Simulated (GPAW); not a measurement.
# LiTiO2 (R3m): the Ti K absorption edge, part 2 of 3

How does the Ti K edge of LiTiO2 (R3m) move when the bonds are compressed or stretched?

GPAW 26.7.0; X-ray absorption from dipole matrix elements to empty bands, plane-wave PAW LDA.

So far. Step 2 (The field without a hole): The mesh shows no gap, so the system is treated as a metal and the core electron is put at the Fermi level (neutral cell).

## (4) Spectrum with XCH, Ti atom 1

The holes are 5.8 Å apart. In GPAW the data set carries the hole's charge, so charge=0 means a charged cell and charge=-1 a neutral one. The excited electron is kept in the cell, where it fills the lowest empty states and screens the hole. After the field has converged, empty bands are computed with the density fixed and the dipole matrix elements are summed.

The absorber has 3 O at 2.06 Å and 3 O at 2.07 Å (octahedral, site symmetry 3m).

xas.py

```python
import numpy as np
from ase import Atoms
from ase.parallel import parprint, paropen
from gpaw import GPAW, PW, FermiDirac, Mixer, MixerDif, setup_paths
from gpaw.test import gen
setup_paths.insert(0, '.')
gen('Ti', name='fch1s', xcname='LDA', corehole=(1, 0, 1), write_xml=True)
from gpaw.mpi import world
world.barrier()

atoms = Atoms('Ti4O8Li4',
    cell=[[-5.83485126, 0, 0],
     [2.91742563, -5.05312942, 0],
     [2.91742563, -1.68437647, 5.22609084]],
    scaled_positions=[[0.001256, 0.998744, 0.003768],
     [0.501256, 0.498744, 0.003768],
     [0.501256, 0.998744, 0.003768],
     [0.001256, 0.498744, 0.003768],
     [0.411449, 0.588551, 0.234347],
     [0.911449, 0.088551, 0.234347],
     [0.911449, 0.588551, 0.234347],
     [0.411449, 0.088551, 0.234347],
     [0.592647, 0.407353, 0.777941],
     [0.092647, 0.907353, 0.777941],
     [0.092647, 0.407353, 0.777941],
     [0.592647, 0.907353, 0.777941],
     [0.827982, 0.172018, 0.483946],
     [0.327982, 0.672018, 0.483946],
     [0.327982, 0.172018, 0.483946],
     [0.827982, 0.672018, 0.483946]],
    pbc=True)
atoms.calc = calc = GPAW(legacy_gpaw=True, mode=PW(500), xc='LDA', setups={0: 'fch1s'},
    kpts={'size': (4, 4, 4), 'gamma': True}, occupations=FermiDirac(0.1),
    charge=-1, mixer=Mixer(0.1, 5, 50), maxiter=150,
    convergence={'density': 0.0001}, txt='scf.txt')
energy = atoms.get_potential_energy() + calc.get_reference_energy()
ef = calc.get_fermi_level()
out = dict(energy=energy, fermi=ef, forces=atoms.get_forces().tolist())
parprint(f'all-electron energy {energy:.4f} eV, Fermi level {ef:.4f} eV')
ev = np.array([[calc.get_eigenvalues(k, s) for k in range(len(calc.get_ibz_k_points()))] for s in range(calc.get_number_of_spins())])
out['homo'], out['lumo'], out['counts'] = ev[ev < ef].max(), ev[ev > ef].min(), sorted(set((ev < ef).sum((0, 2)).tolist()))
out['filled'] = (ev[:, 0] < ef).sum(1).tolist()

from ase.units import Ha
from gpaw.xas import dipole_matrix_elements
nb = int(calc.get_number_of_electrons() / 2) + 115
top, nb = nb, nb + 8 + nb // 12
nscf = calc.fixed_density(kpts={'size': (5, 5, 5), 'gamma': True}, nbands=nb,
    convergence={'bands': top, 'eigenstates': 1e-5}, maxiter=60, txt='nscf.txt')
cell = atoms.cell.array
ops = [cell.T @ U.T @ np.linalg.inv(cell.T) for U in nscf.wfs.kd.symmetry.op_scc]
E = np.arange(-6, 34, 0.1)
fwhm = np.interp(E, [4, 25], [0.94, 3.5])
Y, X, zero, highest = 0, 0, 1e9, 1e9
for spin in range(nscf.get_number_of_spins()):
    wfs = nscf.wfs
    A = dipole_matrix_elements(wfs.setups[0])
    eps = np.zeros((wfs.kd.nibzkpts, nb))
    d = np.zeros((3, A.shape[1], wfs.kd.nibzkpts, nb), complex)
    for kpt in wfs.kpt_u:
        if kpt.s == spin and 0 in kpt.P_ani:
            eps[kpt.k] = kpt.eps_n * Ha
            d[:, :, kpt.k] = (kpt.weight * wfs.nspins / 2) ** 0.5 * np.inner(A, kpt.P_ani[0])
    world.sum(eps)
    world.sum(d)
    T = np.einsum('amkn,bmkn->abkn', d, d.conj()).real
    T = sum(np.einsum('ai,ijkn,bj->abkn', R, T, R) for R in ops) / len(ops)
    empty = eps > ef
    zero, highest = min(zero, eps[empty].min()), min(highest, eps[:, top - 1].min())
    lines = [(eps, T, empty)] if spin == 0 else lines + [(eps, T, empty)]
for eps, T, empty in lines:
    f = np.einsum('aakn->akn', T).reshape(3, -1)
    x = eps.ravel() - zero
    w = np.interp(x, E, fwhm) / 2.35482
    g = np.exp(-0.5 * ((E[:, None] - x) / w) ** 2) / (w * (2 * np.pi) ** 0.5)
    Y = Y + (f * empty.ravel()) @ g.T
    X = X + (f * ~empty.ravel()) @ g.T
out.update(E=E.round(2).tolist(), xas=Y.tolist(), xes=X.tolist(), zero=zero, valid=highest - zero, nk=len(eps), nb=nb)
for i in range(0, len(E), 10):
    parprint(f'{E[i]:7.2f}', *(f'{v:10.3e}' for v in Y[:, i]))
import json
with paropen('out.json', 'w') as f:
    json.dump(out, f)
```

Run with:

```
$ OMP_NUM_THREADS=1 mpirun -n 2 gpaw python xas.py
```

Numbers of over 12 decimals in the logs are rounded to 6 here.

Output:

```text
Input parameters:
  charge: -1
  convergence: {density: 0.0001}
  kpts: {gamma: True,
         size: (4, 4, 4)}
  maxiter: 150
  mixer: {backend: pulay,
          beta: 0.1,
          method: separate,
          nmaxold: 5,
          weight: 50}
  mode: {ecut: 500.0,
         name: pw}
  occupations: {fixmagmom: False,
                name: fermi-dirac,
                width: 0.1}
  setups: {0: fch1s}

Initialize ...

[... PAW data sets ...]

Reference energy: -104735.156624  # eV

Spin-paired calculation

[... convergence settings ...]
Symmetries present (total): 2
  [... symmetry matrices ...]

64 k-points: 4 x 4 x 4 Monkhorst-Pack grid + [1/8,1/8,1/8]
24 k-points in the irreducible part of the Brillouin zone
       k-points in crystal coordinates                weights
   0:     0.00000000    0.00000000    0.00000000          1/64
   1:     0.00000000    0.00000000    0.25000000          2/64
   2:     0.00000000    0.00000000    0.50000000          1/64
   3:     0.00000000    0.25000000   -0.25000000          2/64
   4:     0.00000000    0.25000000    0.00000000          2/64
   5:     0.00000000    0.25000000    0.25000000          2/64
   6:     0.00000000    0.25000000    0.50000000          2/64
   7:     0.00000000    0.50000000    0.00000000          1/64
   8:     0.00000000    0.50000000    0.25000000          2/64
   9:     0.00000000    0.50000000    0.50000000          1/64
          ...
  23:     0.50000000    0.50000000    0.50000000          2/64

Wave functions: Plane wave expansion
  Cutoff energy: 500.000 eV
  Number of coefficients (min, max): 3890, 3949
  Pulay-stress correction: 0.000000 eV/Ang^3 (de/decut=0.000000)
  Using FFTW library
  Wavefunction extrapolation:
    Improved wavefunction reuse through dual PAW basis

Occupation numbers: Fermi-Dirac:
  width: 0.1000  # eV

Eigensolver
   Davidson(niter=2)

Densities:
  Coarse grid: 35*35*35 grid
  Fine grid: 70*70*70 grid
  Total Charge: 0.000000

Density mixing:
  Method: separate
  Backend: pulay
  Linear mixing parameter: 0.1
  old densities: 5
  Width of damping distribution: 1.1
  Damping of long wavelength oscillations: 50

[... Hamiltonian set-up ...]
Number of atoms: 16
Number of atomic orbitals: 100
Number of bands in calculation: 65
Number of valence electrons: 101
Bands to converge: occupied

... initialized

Initializing position-dependent things.

Density initialized from atomic densities
Creating initial wave functions:
  65 bands from LCAO basis set

                    O      O
              Li     Li
           O      O  O      O
               Li     Li
            O      O
                 Ti     Ti

                  Ti     Ti

Atomic positions and initial magnetic moments

Positions:
   0 Ti     2.917426   -5.053129    0.019692    ( 0.0000,  0.0000,  0.0000)
   1 Ti    -1.458713   -2.526565    0.019692    ( 0.0000,  0.0000,  0.0000)
   2 Ti    -0.000000   -5.053129    0.019692    ( 0.0000,  0.0000,  0.0000)
   3 Ti     1.458713   -2.526565    0.019692    ( 0.0000,  0.0000,  0.0000)
   4 O      0.000000   -3.368753    1.224719    ( 0.0000,  0.0000,  0.0000)
   5 O     -4.376138   -0.842188    1.224719    ( 0.0000,  0.0000,  0.0000)
   6 O     -2.917426   -3.368753    1.224719    ( 0.0000,  0.0000,  0.0000)
[...]
13 Li     1.458713   -4.210941    2.529146    ( 0.0000,  0.0000,  0.0000)
  14 Li     0.000000   -1.684376    2.529146    ( 0.0000,  0.0000,  0.0000)
  15 Li    -1.458713   -4.210941    2.529146    ( 0.0000,  0.0000,  0.0000)

Unit cell:
           periodic     x           y           z      points  spacing
  1. axis:    yes   -5.834851    0.000000    0.000000    35     0.1374
  2. axis:    yes    2.917426   -5.053129    0.000000    35     0.1374
  3. axis:    yes    2.917426   -1.684376    5.226091    35     0.1493

  Lengths:   5.834851   5.834851   6.217759
  Angles:   62.017065 117.982936 120.000000

Effective grid spacing dv^(1/3) = 0.1532

iter:   1  -158.547973
iter:   2  -139.068727   -0.43  -0.98
iter:   3  -137.130269   -0.68  -1.17
iter:   4  -136.538945   -0.68  -1.30
iter:   5  -141.712615   -0.88  -1.45
iter:   6  -140.839863   -1.84  -1.46
iter:   7  -136.724913   -1.11  -1.53
iter:   8  -137.033822   -2.38  -1.88
iter:   9  -136.618357   -2.06  -1.83
iter:  10  -136.493860   -3.35  -2.02
iter:  11  -136.581125   -2.78  -2.38
iter:  12  -136.475488   -3.33  -2.14
iter:  13  -136.474250   -3.90  -2.91
iter:  14  -136.474363c  -4.61  -3.28
iter:  15  -136.474537c  -4.85  -3.30
iter:  16  -136.474370c  -5.45  -3.38
iter:  17  -136.474395c  -6.05  -3.79
iter:  18  -136.474378c  -6.12  -3.78
iter:  19  -136.474367c  -6.87  -4.26c
iter:  20  -136.474362c  -7.35  -4.61c
iter:  21  -136.474357c  -7.70c -4.73c

Converged after 21 iterations.

Dipole moment: (-4.398007, 2.539189, -2.295596) |e|*Ang

Energy contributions relative to reference atoms: (reference = -104735.156624)

Kinetic:        +94.929938
Potential:     -103.664586
External:        +0.000000
XC:            -127.388193
Entropy (-ST):   -0.234074
Local:           -0.234480
SIC:             +0.000000
--------------------------
Free energy:   -136.591394
Extrapolated:  -136.474357

Showing only first 2 kpts
 Kpt  Band  Eigenvalues  Occupancy
  0    48      6.41055    1.99978
  0    49      6.44750    1.99968
  0    50      6.44764    1.99968
  0    51      7.53033    0.22254

  1    48      6.46573    1.99962
  1    49      6.49697    1.99948
  1    50      6.49713    1.99948
[...]
Fermi level: 7.32255

No gap
No difference between direct/indirect transitions

Forces in eV/Ang:
  0 Ti    0.00000    0.00006    0.04515
  1 Ti   -0.01134    0.00653    0.02089
  2 Ti    0.00000   -0.01308    0.02089
  3 Ti    0.01134    0.00653    0.02089
  4 O     0.00000   -0.00005   -0.62221
  5 O     0.10665   -0.06164   -0.46036
  6 O     0.00000    0.12334   -0.45991
[...]
13 Li    0.06102   -0.03517   -0.08642
 14 Li    0.00000    0.07039   -0.08641
 15 Li   -0.06102   -0.03517   -0.08642
Scalar-relativistic atomic LDA calculation for Ti (Titanium, Z=22)
Core hole in 1s state (1s occupation: 1.0)
600 radial gridpoints.
|------------------------------------------------|
|------------------------------------------------|
[... the atom generator's iteration count ...]

Energy contributions:
-------------------------
Kinetic:     +672.671614
XC:           -34.028348
Potential:  -1307.172598
-------------------------
Total:       -668.529332

state      eigenvalue         ekin         rmax
-----------------------------------------------
1s^1.0 :  -187.828620   240.500426        0.045
2s^2.0 :   -22.002726    43.832967        0.262
2p^6.0 :   -18.989232    43.629197        0.209
3s^2.0 :    -2.983269     9.467322        0.829
3p^6.0 :    -2.108060     8.391345        0.840
3d^2.0 :    -0.666650     5.344221        0.850
4s^2.0 :    -0.460559     1.379460        2.509
4p^0.0 :    -0.300118     0.992184        2.957
-----------------------------------------------
(units: Bohr and Hartree)

Generating PAW setup
Kinetic energy of the core from tauc = 593.006444694578
Cutoffs:
rc(s)=2.400
rc(p)=2.000
rc(d)=2.000
rc(vbar)=1.800
rc(comp)=2.300
rc(nct)=2.400

Kinetic energy of the core states: 589.941539
Charge: 1.0
Core electrons: 9.0
Valence electrons: 12.0
Pseudo-core charge: 0.000000
Shape function alpha=1.890
Pseudo-electron charge 5.350237
state    eigenvalue         norm
--------------------------------
3s(2) :    -2.983269     0.223229
4s(2) :    -0.460559     1.020774
3p(6) :    -2.108060     0.336604
4p(0) :    -0.300118     0.967107
3d(2) :    -0.666650     0.421304
*d    :     0.333350
--------------------------------

Diagonalizing with gridspacing h=0.050

state   all-electron     PAW
-------------------------------
3s:      -2.983269    -2.983558
3p:      -2.108060    -2.108705
3d:      -0.666650    -0.667242
*f:                   -0.026873
-------------------------------
<dir> UserWarning: Initial realspace grid (32,32,35) inconsistent with symmetries.
  warnings.warn(
<dir> UserWarning: Using symmetrized grid: (35,35,35).

  warnings.warn('Using symmetrized grid: ({},{},{}).\n'.format(*N_c))
<dir> UserWarning: Initial realspace grid (32,32,35) inconsistent with symmetries.
  warnings.warn(
<dir> UserWarning: Using symmetrized grid: (35,35,35).

  warnings.warn('Using symmetrized grid: ({},{},{}).\n'.format(*N_c))
all-electron energy -104871.6310 eV, Fermi level 7.3226 eV
[...]
31.00  6.353e-07  6.353e-07  3.742e-07
  32.00  6.363e-07  6.363e-07  3.187e-07
  33.00  6.010e-07  6.010e-07  2.842e-07
```

Wall time 8.3 min (2 MPI ranks of Arm Neoverse V2, shared host); peak memory 0.76 GiB.

The Ti K spectrum, Ti atom 1, excited-electron core hole (neutral cell) (energy from the lowest empty level; intensity scaled to a mean of 1 over the first 20 eV; polarised curves are means over the symmetry-equivalent atoms):

| E (eV) | isotropic | ε ⊥ c | ε ∥ c |
| --- | --- | --- | --- |
| -2.0 | 0.00 | 0.00 | 0.00 |
| -0.5 | 0.00 | 0.00 | 0.00 |
| 1.0 | 0.01 | 0.01 | 0.01 |
| 2.5 | 0.05 | 0.04 | 0.07 |
| 4.0 | 0.04 | 0.05 | 0.02 |
| 5.5 | 0.45 | 0.53 | 0.30 |
| 7.0 | 0.42 | 0.40 | 0.47 |
| 8.5 | 1.17 | 1.49 | 0.54 |
| 10.0 | 0.75 | 0.45 | 1.37 |
| 11.5 | 0.89 | 0.91 | 0.83 |
| 13.0 | 1.47 | 1.48 | 1.46 |
| 14.5 | 1.65 | 1.54 | 1.86 |
| 16.0 | 1.60 | 1.66 | 1.48 |
| 17.5 | 2.39 | 2.82 | 1.52 |
| 19.0 | 2.21 | 2.25 | 2.13 |
| 20.5 | 1.47 | 1.21 | 2.01 |
| 22.0 | 1.14 | 0.98 | 1.46 |
| 23.5 | 1.03 | 0.87 | 1.34 |
| 25.0 | 0.99 | 0.78 | 1.42 |
| 26.5 | 0.93 | 0.76 | 1.28 |
| 28.0 | 0.96 | 0.89 | 1.10 |
| 29.5 | 1.11 | 1.18 | 0.98 |
| 31.0 | 1.17 | 1.36 | 0.80 |

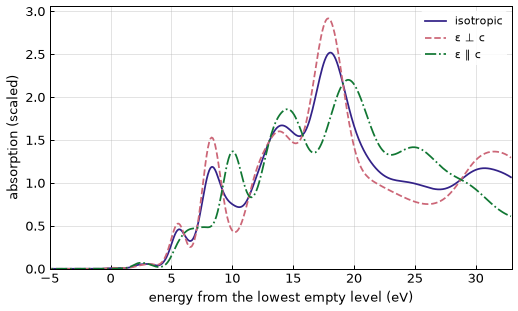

The Ti K edge, Ti atom 1, excited-electron core hole (neutral cell): main maxima at 8.4, 14.1 and 18.1 eV.

Main maxima below 30 eV (height): 5.6 eV (0.46), 8.4 eV (1.19), 14.1 eV (1.67) and 18.1 eV (2.52). A K edge sees empty p states. The first eV above the zero hold little dipole weight, as the lowest empty bands are of d character; the main edge, of 4p character, rises through 0.6 near 7 eV above the zero.

The total-energy difference is 4970.65 eV. One term is added: -22.68 eV, since the hole is spin-paired here and a spin-polarised one costs that much less in the free atom (computed apart). The photon energy is then 4947.97 eV. The tabulated edge of the element is 4966 eV. The functional leaves an error in such absolute values: in the free atom LDA prices this hole 13.2 eV below PBE (computed apart), and PBE is itself good to a few eV.

## (5) Reference energy of the supercell

The cell changes for the next run, so it gets a reference energy of its own.

The cell differs from the one that the last finished run ended in (a 5.835 → 5.716 Å, b 5.835 → 5.716 Å, c 6.218 → 6.091 Å).

scf.py

```python
import numpy as np
from ase import Atoms
from ase.parallel import parprint, paropen
from gpaw import GPAW, PW, FermiDirac, Mixer, MixerDif, setup_paths
from gpaw.test import gen
setup_paths.insert(0, '.')
gen('Ti', name='nch1s', xcname='LDA', corehole=(1, 0, 0), write_xml=True)
from gpaw.mpi import world
world.barrier()

atoms = Atoms('Ti4O8Li4',
    cell=[[-5.71573924, 0, 0],
     [2.85786962, -4.94997538, 0],
     [2.85786962, -1.64999179, 5.11940599]],
    scaled_positions=[[0.001256, 0.998744, 0.003768],
     [0.501256, 0.498744, 0.003768],
     [0.501256, 0.998744, 0.003768],
     [0.001256, 0.498744, 0.003768],
     [0.411449, 0.588551, 0.234347],
     [0.911449, 0.088551, 0.234347],
     [0.911449, 0.588551, 0.234347],
     [0.411449, 0.088551, 0.234347],
     [0.592647, 0.407353, 0.777941],
     [0.092647, 0.907353, 0.777941],
     [0.092647, 0.407353, 0.777941],
     [0.592647, 0.907353, 0.777941],
     [0.827982, 0.172018, 0.483946],
     [0.327982, 0.672018, 0.483946],
     [0.327982, 0.172018, 0.483946],
     [0.827982, 0.672018, 0.483946]],
    pbc=True)
atoms.calc = calc = GPAW(legacy_gpaw=True, mode=PW(500), xc='LDA', setups={0: 'nch1s'},
    kpts={'size': (4, 4, 4), 'gamma': True}, occupations=FermiDirac(0.1),
    charge=0, mixer=Mixer(0.1, 5, 50), maxiter=150,
    convergence={'density': 0.0001}, txt='scf.txt')
energy = atoms.get_potential_energy() + calc.get_reference_energy()
ef = calc.get_fermi_level()
out = dict(energy=energy, fermi=ef, forces=atoms.get_forces().tolist())
parprint(f'all-electron energy {energy:.4f} eV, Fermi level {ef:.4f} eV')
ev = np.array([[calc.get_eigenvalues(k, s) for k in range(len(calc.get_ibz_k_points()))] for s in range(calc.get_number_of_spins())])
out['homo'], out['lumo'], out['counts'] = ev[ev < ef].max(), ev[ev > ef].min(), sorted(set((ev < ef).sum((0, 2)).tolist()))
out['filled'] = (ev[:, 0] < ef).sum(1).tolist()
import json
with paropen('out.json', 'w') as f:
    json.dump(out, f)
```

Run with:

```
$ OMP_NUM_THREADS=1 mpirun -n 2 gpaw python scf.py
```

Output:

```text
Input parameters:
  convergence: {density: 0.0001}
  kpts: {gamma: True,
         size: (4, 4, 4)}
  maxiter: 150
  mixer: {backend: pulay,
          beta: 0.1,
          method: separate,
          nmaxold: 5,
          weight: 50}
  mode: {ecut: 500.0,
         name: pw}
  occupations: {fixmagmom: False,
                name: fermi-dirac,
                width: 0.1}
  setups: {0: nch1s}

Initialize ...

[...]
<dir> UserWarning: Initial realspace grid (30,30,32) inconsistent with symmetries.
  warnings.warn(
<dir> UserWarning: Using symmetrized grid: (32,32,32).

  warnings.warn('Using symmetrized grid: ({},{},{}).\n'.format(*N_c))
<dir> UserWarning: Initial realspace grid (30,30,32) inconsistent with symmetries.
  warnings.warn(
<dir> UserWarning: Using symmetrized grid: (32,32,32).

  warnings.warn('Using symmetrized grid: ({},{},{}).\n'.format(*N_c))
all-electron energy -109842.6367 eV, Fermi level 8.2475 eV
[key lines of the parts left out:]
Converged after 21 iterations.
Dipole moment: (-4.298509, 2.481744, -2.201445) |e|*Ang
Free energy:   -125.236977
Fermi level: 8.24745
```

The job ended after 89 s (2 MPI ranks; peak memory 0.37 GiB; 3 min of CPU time).

Reference energy: -109842.637 eV with the cores included.

## (6) Spectrum with XCH, Ti atom 1

Shorter bonds are expected to push antibonding states and scattering resonances up, and longer ones down; the cell is scaled to test that.

Changed against the first core-hole run: volume scale from 1 to 0.94.

xas.py, as its differences from that of step 4:

```diff
@@ -11,5 +11,5 @@
 atoms = Atoms('Ti4O8Li4',
-    cell=[[-5.83485126, 0, 0],
-     [2.91742563, -5.05312942, 0],
-     [2.91742563, -1.68437647, 5.22609084]],
+    cell=[[-5.71573924, 0, 0],
+     [2.85786962, -4.94997538, 0],
+     [2.85786962, -1.64999179, 5.11940599]],
     scaled_positions=[[0.001256, 0.998744, 0.003768],
@@ -45,3 +45,3 @@
 from gpaw.xas import dipole_matrix_elements
-nb = int(calc.get_number_of_electrons() / 2) + 115
+nb = int(calc.get_number_of_electrons() / 2) + 109
 top, nb = nb, nb + 8 + nb // 12
```

Run with:

```
$ OMP_NUM_THREADS=1 mpirun -n 2 gpaw python xas.py
```

Output:

```text
Input parameters:
  charge: -1
  convergence: {density: 0.0001}
  kpts: {gamma: True,
         size: (4, 4, 4)}
  maxiter: 150
  mixer: {backend: pulay,
          beta: 0.1,
          method: separate,
          nmaxold: 5,
          weight: 50}
  mode: {ecut: 500.0,
         name: pw}
  occupations: {fixmagmom: False,
                name: fermi-dirac,
                width: 0.1}
  setups: {0: fch1s}

Initialize ...

[...]
warnings.warn('Using symmetrized grid: ({},{},{}).\n'.format(*N_c))
<dir> UserWarning: Initial realspace grid (30,30,32) inconsistent with symmetries.
  warnings.warn(
<dir> UserWarning: Using symmetrized grid: (32,32,32).

  warnings.warn('Using symmetrized grid: ({},{},{}).\n'.format(*N_c))
all-electron energy -104872.1465 eV, Fermi level 8.0645 eV
[...]
32.00  6.100e-07  6.100e-07  3.986e-07
  33.00  6.207e-07  6.207e-07  3.397e-07
[key lines of the parts left out:]
Converged after 23 iterations.
Dipole moment: (-4.287021, 2.475111, -2.180808) |e|*Ang
Free energy:   -137.094004
Fermi level: 8.06451
```

Elapsed: 5.8 min, on 2 MPI ranks; peak memory 0.72 GiB; 12 min of CPU time.

| E (eV) | first run | this run |
| --- | --- | --- |
| -2.0 | 0.00 | 0.00 |
| -1.0 | 0.00 | 0.00 |
| 0.0 | 0.01 | 0.01 |
| 1.0 | 0.01 | 0.01 |
| 2.0 | 0.03 | 0.03 |
| 3.0 | 0.06 | 0.06 |
| 4.0 | 0.04 | 0.04 |
| 5.0 | 0.28 | 0.20 |
| 6.0 | 0.41 | 0.46 |
| 7.0 | 0.42 | 0.33 |
| 8.0 | 1.10 | 0.93 |
| 9.0 | 1.00 | 1.28 |
| 10.0 | 0.75 | 0.89 |
| 11.0 | 0.75 | 0.75 |
| 12.0 | 1.08 | 0.92 |
| 13.0 | 1.47 | 1.31 |
| 14.0 | 1.67 | 1.68 |
| 15.0 | 1.59 | 1.72 |
| 16.0 | 1.60 | 1.57 |
| 17.0 | 2.11 | 1.73 |
| 18.0 | 2.52 | 2.33 |
| 19.0 | 2.21 | 2.61 |
| 20.0 | 1.67 | 2.21 |
| 21.0 | 1.33 | 1.70 |
| 22.0 | 1.14 | 1.40 |
| 23.0 | 1.05 | 1.23 |
| 24.0 | 1.02 | 1.15 |
| 25.0 | 0.99 | 1.12 |
| 26.0 | 0.95 | 1.10 |
| 27.0 | 0.93 | 1.05 |
| 28.0 | 0.96 | 1.01 |
| 29.0 | 1.06 | 1.03 |
| 30.0 | 1.15 | 1.12 |
| 31.0 | 1.17 | 1.22 |
| 32.0 | 1.13 | 1.24 |

Against the first run the r.m.s. difference is 16 %. A shift of +0.6 eV leaves 9 %. The highest intensity below 24 eV goes from 18.1 eV (2.52) to 18.9 eV (2.62).

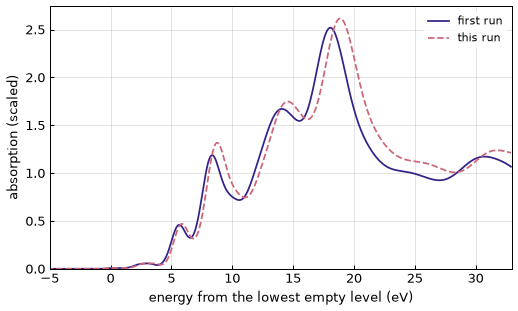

The effect of the change (volume scale from 1 to 0.94).

The photon energy of the zero moves by -0.16 eV.

[end of part 2 of 3]

[Banner, clock and machine lines of the logs are left out without a mark of their own.]

[Logs are printed without paths, hosts, clocks, repeated set-up lines and the standing remarks that a program may print on its own settings, such as how far it seeks lower states.]

[Hosts, paths, dates, database ids (printed as entryN), source tags and the programs' standing remarks are cut or masked in the printed files.]

[Lists of maxima count a maximum above −3 eV only where it reaches 4 % of the highest in the window and stands out from its surroundings by 2 % of it (1.5 % where it reaches 55 %); shoulders and weaker maxima are passed over, and of the rest the first, up to two pre-edge ones and the few strongest are named.]
